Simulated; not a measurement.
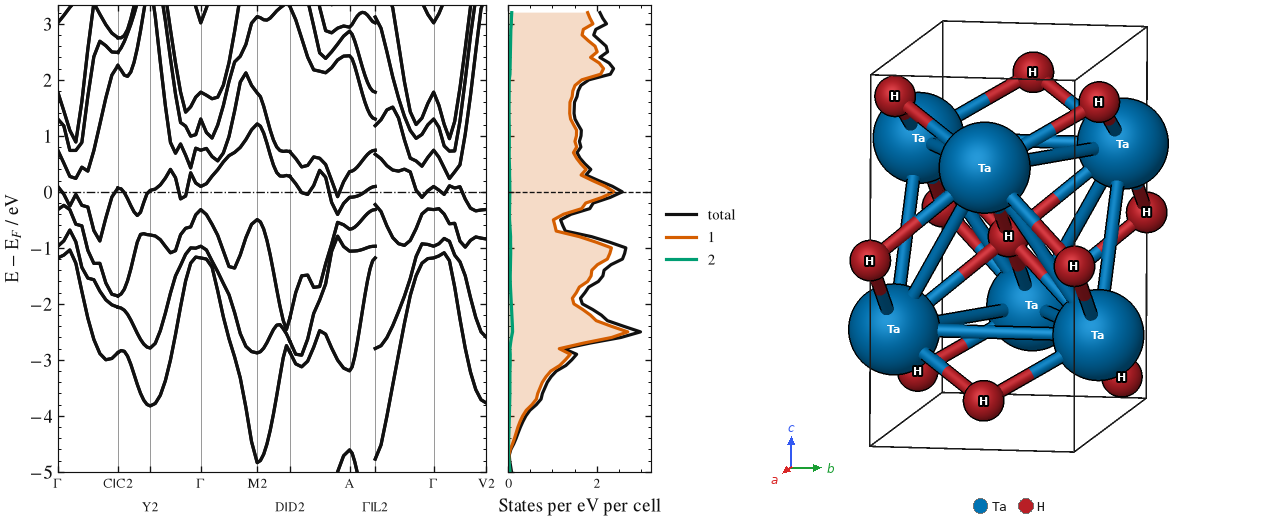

Band structure and density of states, beside the structure. Energies are counted from the Fermi level. The partial curves are projected on Löwdin-orthogonalised atomic shells.

The material is Ta$_{2}$H$_{3}$, space group C2/m, 5 atoms in the cell; a = 3.11 Å, b = 3.11 Å, c = 5.37 Å, α = 90.61°, β = 90.61°, γ = 57.37°.

Computed with an electronic-structure code: DFT PBE, spin-orbit coupling, plane waves, PAW, 14×14×8 k mesh, 420 eV cutoff, Gaussian smearing of 0.1 eV.

**The numbered curves are projections. Which is which? The candidates: H 1s, Ta 5d.**

1 is Ta 5d; 2 is H 1s.

**Metal, semiconductor or insulator?**

A metal: bands cross the Fermi level along this path.

The structure is an invented one, so it need not be a known or stable phase.

Cost: the PBE single point with spin-orbit coupling behind this (5 atoms in its input) took 3.1 min on one thread of Arm Neoverse V1, with a peak memory of 1.1 GiB. The host was shared, so the time is rough. The program was a development build.
